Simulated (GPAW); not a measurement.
# Magnetic state of EuGe3Pt from several starts

Wanted: the moments of EuGe3Pt and the energy of each order that was tried.

Method: PBE with U = 6 eV on Eu f; plane waves with GPAW's PAW setups, scalar-relativistic, in GPAW 26.7.0.

**1. The structure**

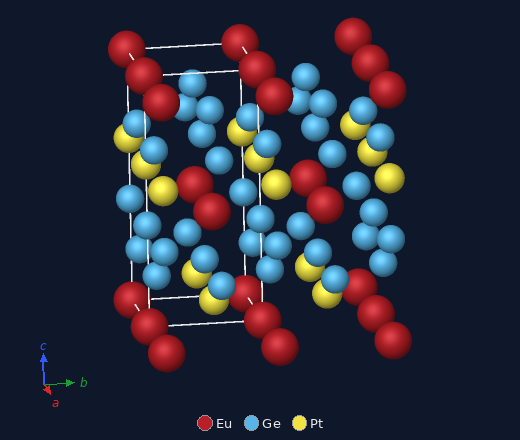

Start, viewed slightly off an axis; europium red, germanium blue, platinum yellow. 2×2×1 cells are drawn. This picture shows the conventional cell, with its axes. Some periodic images of atoms are drawn too.

As a file:

```cif
data_structure
_symmetry_space_group_name_H-M 'P 1'
_symmetry_Int_Tables_number 1
_cell_length_a 5.9392
_cell_length_b 5.9392
_cell_length_c 5.9392
_cell_angle_alpha 135.859
_cell_angle_beta 135.859
_cell_angle_gamma 64.199
_cell_volume 100.23
loop_
_atom_site_label
_atom_site_type_symbol
_atom_site_fract_x
_atom_site_fract_y
_atom_site_fract_z
_atom_site_occupancy
Eu1 Eu 0.00000 0.00000 0.00000 1
Ge2 Ge 0.40450 0.40450 0.00000 1
Ge3 Ge 0.75688 0.25688 0.50000 1
Ge4 Ge 0.25688 0.75688 0.50000 1
Pt5 Pt 0.64751 0.64751 0.00000 1
```

**2. Run 1 (ferro +)**

The parallel start comes first: it fits the smallest cell, keeps the most symmetry and shows whether parallel moments form. A Hubbard term is added for the open shell, at a value in common use.

The input, order1.py:

```python
import json
import numpy as np
from ase import Atoms
from ase.parallel import paropen, parprint
from gpaw import GPAW

atoms = Atoms(['Eu', 'Ge', 'Ge', 'Ge', 'Pt'],
    cell=[[-2.23165, 2.23165, 5.03125],
         [2.23165, -2.23165, 5.03125],
         [2.23165, 2.23165, -5.03125]],
    scaled_positions=[[0.0, 0.0, 0.0],
         [0.4045, 0.4045, 0.0],
         [0.75688, 0.25688, 0.5],
         [0.25688, 0.75688, 0.5],
         [0.64751, 0.64751, 0.0]],
    pbc=True,
    magmoms=[7.0, 0.0, 0.0, 0.0, 0.0])
atoms.calc = GPAW(mode={'name': 'pw', 'ecut': 700},
    xc='PBE',
    kpts={'size': (10, 10, 10), 'gamma': True},
    occupations={'name': 'fermi-dirac', 'width': 0.05},
    convergence={'density': 1e-05, 'energy': 1e-05},
    maxiter=200,
    setups={'Eu': ':f,6.0'},
    symmetry={'tolerance': 1e-4},
    txt='order1.txt')
e = atoms.get_potential_energy(force_consistent=True)
res = {'free_energy': e, 'energy_sigma0': atoms.get_potential_energy(), 'fermi_energy': atoms.calc.get_fermi_level()}
res['moments'] = atoms.get_magnetic_moments().tolist()
res['total'] = atoms.get_magnetic_moment()
parprint('site moments (muB):', np.round(res['moments'], 3))
parprint(f"total moment: {res['total']:.3f} muB")
parprint(f'free energy: {e:.6f} eV')
atoms.calc.write('order1.gpw')
with paropen('results.json', 'w') as f:
    json.dump(res, f)
```

The run is started by

```console
OMP_NUM_THREADS=1 mpirun -n 8 gpaw python order1.py > order1.log
```

Output:

```text
site moments (muB): [ 6.775 -0.007 -0.009 -0.009 -0.024]
total moment: 6.977 muB
free energy: -32.992177 eV

--- order1.txt ---
Input parameters:
  mode=PW(ecut=700),
  convergence={'density': 1e-05, 'energy': 1e-05},
  kpts=MonkhorstPack(size=(10, 10, 10), gamma=True),
  maxiter=200,
  occupations=Occupations(name='fermi-dirac', width=0.05),
  setups={'Eu': ':f,6.0'},
  symmetry=Symmetry(tolerance=0.0001),
  xc=XC(name='PBE')

Diagonalizing LCAO Hamiltonian
Converting LCAO to pw mode

       Pt

       Ge
         Ge
            Ge

       Eu

Atoms  # Å, Bohr magnetons
|   | symbol |        x |         y |        z |    initial magnetic moments |
|---|--------|----------|-----------|----------|-----------------------------|
| 0 |     Eu | 0.000000 |  0.000000 | 0.000000 | ( 0.0000,  0.0000,  7.0000) |
| 1 |     Ge | 0.000000 | -0.000000 | 4.070281 | ( 0.0000,  0.0000,  0.0000) |
| 2 |     Ge | 0.000000 |  2.231650 | 2.584855 | ( 0.0000,  0.0000,  0.0000) |
| 3 |     Ge | 2.231650 |  0.000000 | 2.584855 | ( 0.0000,  0.0000,  0.0000) |
| 4 |     Pt | 0.000000 | -0.000000 | 6.515569 | ( 0.0000,  0.0000,  0.0000) |

Unit cell  # Å
| periodic |         x |         y |         z |  lengths |     angles |
|----------|-----------|-----------|-----------|----------|------------|
|      yes | -2.231650 |  2.231650 |  5.031250 | 5.939192 | 135.858678 |
|      yes |  2.231650 | -2.231650 |  5.031250 | 5.939192 | 135.858678 |
|      yes |  2.231650 |  2.231650 | -5.031250 | 5.939192 |  64.198897 |

Number of symmetries: 8

BZ-sampling:
  Number of BZ points: 1000
  Number of IBZ points: 102

  Monkhorst-Pack size: [10, 10, 10]
  Monkhorst-Pack shift: [0.05, 0.05, 0.05]

K-points  # in reciprocal-cell coordinates
|     |                                coordinates |     weight |
|-----|--------------------------------------------|------------|
|   0 | (  0.00000000,   0.00000000,   0.00000000) | 0.00100000 |
|   1 | (  0.10000000,  -0.10000000,   0.00000000) | 0.00400000 |
|   2 | (  0.10000000,  -0.10000000,   0.10000000) | 0.00400000 |
|   3 | (  0.10000000,   0.00000000,   0.00000000) | 0.00800000 |
|   4 | (  0.10000000,   0.10000000,  -0.10000000) | 0.00200000 |
|   5 | (  0.20000000,  -0.20000000,   0.00000000) | 0.00400000 |
|   6 | (  0.20000000,  -0.20000000,   0.10000000) | 0.00800000 |
|   7 | (  0.20000000,  -0.20000000,   0.20000000) | 0.00400000 |
|   8 | (  0.20000000,  -0.10000000,   0.00000000) | 0.01600000 |
|   9 | (  0.20000000,  -0.10000000,   0.10000000) | 0.00800000 |
| ... |                                            |            |
| 101 | (  0.50000000,   0.50000000,   0.50000000) | 0.00100000 |

Plane wave coefficients: 4278
Cutoff: 700.0 eV

Spin-components: 2 (collinear spins)
Bands:           36
Projectors:      29
Spin-degeneracy: 1
Datatype:        complex128

Parallelization:
  kpt:    8
  domain: 1
  band:   1

Density:
  Valence electrons: 45.0
  Components: 2
  Grid points: [40 40 40]
  Charge: 0.0  # |e|

Potential:
  Grid points: [40 40 40]

species:
  Eu:
    name:    Europium
    Z:       63.0
    valence: 17
    core:    46
    charge:  0.0  # [|e|]
    Hubbard: {U: 6.0,  # eV
              l: 3,
              scale: True}
    compensation charges:
      type: gauss
      rc: 0.35  # [Å]
      lmax: 2
    cutoffs:
      filter: 1.17  # [Å]
      core: 1.91  # [Å]
    projectors
    | kind |    occ | energy [eV] | rcut [Å] |
    |------|--------|-------------|----------|
    |   5s |  2.000 |     -44.666 |    1.164 |
    |   6s |  2.000 |      -3.623 |    1.164 |
    |   5p |  6.000 |     -23.775 |    1.164 |
    |   6p |  0.000 |      -1.197 |    1.164 |
    |   5d |  0.000 |      -1.557 |    1.164 |
    |   4f |  7.000 |      -2.712 |    1.164 |
    |    d |        |      25.654 |    1.164 |
    |    f |        |      24.500 |    1.164 |

    Using partial waves for Eu as LCAO basis

  Ge:
    name:    Germanium
    Z:       32.0
    valence: 4
    core:    28
    charge:  0.0  # [|e|]
    compensation charges:
      type: gauss
      rc: 0.32  # [Å]
      lmax: 2
    cutoffs:
      filter: 1.77  # [Å]
      core: 3.42  # [Å]
    projectors
    | kind |    occ | energy [eV] | rcut [Å] |
    |------|--------|-------------|----------|
    |   4s |  2.000 |     -11.726 |    1.005 |
    |   4p |  2.000 |      -3.896 |    1.005 |
    |    s |        |      15.485 |    1.005 |
    |    p |        |      23.315 |    1.005 |
    |    d |        |       0.000 |    1.005 |

    Using partial waves for Ge as LCAO basis

  Pt:
    name:    Platinum
    Z:       78.0
    valence: 16
    core:    62
    charge:  0.0  # [|e|]
    compensation charges:
      type: gauss
      rc: 0.41  # [Å]
      lmax: 2
    cutoffs:
      filter: 2.26  # [Å]
      core: 2.26  # [Å]
    projectors
    | kind |    occ | energy [eV] | rcut [Å] |
    |------|--------|-------------|----------|
    |   6s |  1.000 |      -5.628 |    1.307 |
    |   5p |  6.000 |     -56.051 |    1.371 |
    |   6p |  0.000 |      -0.845 |    1.371 |
    |   5d |  9.000 |      -6.153 |    1.307 |
    |    s |        |      21.583 |    1.307 |
    |    d |        |      21.058 |    1.307 |

    Using partial waves for Pt as LCAO basis

Reference energy: -966749.087937  # eV

eigensolver:
  PPCG
  Converge bands: occupied
  niter=2

density mixing:
  MSR1-Mixer
  Pratt-step length: 0.05
  Maximum mixing coefficient: 0.75
  Old densities: 10
  SVD Regularization: 0.005
  Good broyden scale: 1.0
  Trust region scale: 1.0
  Backstep threshold: 4.0
  History deletion threshold: 6.0
  Fourier metric: weight=20.0, sigma=0.015

occupation numbers:
  Fermi-Dirac:
    width: 0.0500  # eV

poisson solver:
  ecut: 5600.0  # eV

xc functional:
  name: PBE with 2 nearest neighbor stencil

convergence criteria:
- Maximum integral of absolute [dens]ity change: 1e-05 electrons / valence electron
- Maximum [total energy] change in last 3 cyles: 1e-05 eV / valence electron
- Maximum integral of absolute [eigenst]ate change: 4e-08 eV^2 / valence electron
maximum number of iterations: 200

SCF iterations
|iter     |      energy | eigst |  dens |  magmom |
|---------|-------------|-------|-------|---------|
|iter:   1|       0s |  -33.895736 | +0.26 |       |  +7.0072|
|iter:   2|      13s |  -33.553884 | -1.52 | -1.14 |  +7.0067|
|iter:   3|      25s |  -33.052860 | -1.42 | -1.20 |  +6.9961|
|iter:   4|      37s |  -32.992201 | -2.29 | -1.49 |  +6.9856|
|iter:   5|      50s |  -32.985884 | -2.83 | -1.86 |  +6.9800|
|iter:   6|      62s |  -32.986561 | -3.88 | -2.43 |  +6.9789|
|iter:   7|      74s |  -32.986624 | -4.55 | -2.96 |  +6.9776|
|iter:   8|      87s |  -32.986627c| -5.50 | -3.36 |  +6.9774|
|iter:   9|      99s |  -32.986633c| -6.24 | -3.74 |  +6.9771|
|iter:  10|     111s |  -32.986634c| -6.90 | -4.16 |  +6.9769|
|iter:  11|     120s |  -32.986634c| -7.42c| -4.61 |  +6.9768|
|iter:  12|     126s |  -32.986634c| -7.85c| -4.99 |  +6.9768|
|iter:  13|     132s |  -32.986634c| -8.18c| -5.51c|  +6.9768|

Converged in 13 steps
Energy contributions relative to reference atoms: (reference = -966749.087937)

Energy contributions:
  Kinetic:          69.685304
  Coulomb:         -60.892449
  Zero:             -0.991431
  External:          0.000000
  Xc:              -40.782515
  Entropy:          -0.011086
  Spinorbit:         0.000000
  ----------------------------
  Free energy:     -32.992177
  Extrapolated:    -32.986634

dipole moment: (-27.200472, -27.200472, 6.996859)  # |e|*Ang

Total magnetic moment: (0.000000, 0.000000, 6.976772)

Local magnetic moments
|        x |        y |         z |
|----------|----------|-----------|
| 0.000000 | 0.000000 |  6.774949 |  # Eu   0
| 0.000000 | 0.000000 | -0.007412 |  # Ge   1
| 0.000000 | 0.000000 | -0.008818 |  # Ge   2
| 0.000000 | 0.000000 | -0.008818 |  # Ge   3
| 0.000000 | 0.000000 | -0.023610 |  # Pt   4

Fermi level: 9.189
Eigenvalues  # (at kpt = [0.000, 0.000, 0.000])
| band index |      eig [eV] | occ [0-1] |      eig [eV] | occ [0-1] |
|------------|---------------|-----------|---------------|-----------|
|          0 |       -44.086 |     1.000 |       -44.096 |     1.000 |
|        ... |               |           |               |           |
|         14 |         5.884 |     1.000 |         5.917 |     1.000 |
|         15 |         5.966 |     1.000 |         6.026 |     1.000 |
|         16 |         7.214 |     1.000 |         7.253 |     1.000 |
|         17 |         7.214 |     1.000 |         7.253 |     1.000 |
|         18 |         7.706 |     1.000 |         9.551 |     0.001 |
|         19 |         7.706 |     1.000 |         9.551 |     0.001 |
|         20 |         7.777 |     1.000 |        10.269 |     0.000 |
|         21 |         7.777 |     1.000 |        10.464 |     0.000 |
|         22 |         7.827 |     1.000 |        13.528 |     0.000 |
|         23 |         7.834 |     1.000 |        13.533 |     0.000 |
|         24 |         7.839 |     1.000 |        13.533 |     0.000 |
|         25 |         9.667 |     0.000 |        13.685 |     0.000 |
|         26 |         9.667 |     0.000 |        14.637 |     0.000 |
|         27 |        10.057 |     0.000 |        15.435 |     0.000 |
|         28 |        10.235 |     0.000 |        15.435 |     0.000 |
|        ... |               |           |               |           |
|         35 |        14.688 |     0.000 |        18.621 |     0.000 |

No gap
No difference between direct/indirect transitions
```

Elapsed: 2.6 min, on 8 MPI ranks of Arm Neoverse V1, shared host; peak memory 3.3 GiB; 21 min of CPU time.

Spin moment in the augmentation sphere by atom:

```tsv
atom	spin moment in the augmentation sphere (μB)
Eu1	6.77
Ge2	-0.01
Ge3	-0.01
Ge4	-0.01
Pt5	-0.02
```

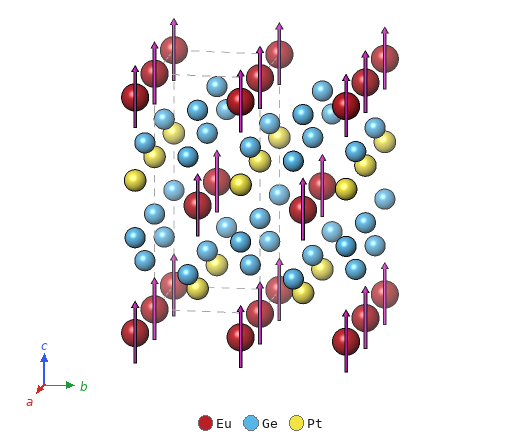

Spin moment in the augmentation sphere as arrows, the longest 6.77 μB. Up and down stand for the sign. Arrows give size and sign along the axis of quantisation, drawn up and down the page. 2×2×1 conventional cells are drawn. Some periodic images of atoms are drawn too.

Read from the output:

| Property | Result |
| --- | --- |
| magnetization | 6.977 μB |
| final state | ferromagnetic |

After 13 cycles the largest moment stands at 6.77 μB.

[end of part 1 of 2]

[Logs and program files are shortened in this print: banners, set-up blocks, solver, clock and traceback lines can be left out without a mark of their own.]

[Logs are printed without paths, hosts, clocks, repeated set-up lines and the standing remarks that a program may print on its own settings, such as how far it seeks lower states.]

[Hosts, paths, dates, database ids (printed as entryN), source tags and the programs' standing remarks are cut or masked in the printed files.]

[Where a cell is said to come from a database of computed structures, the database is the Materials Project.]
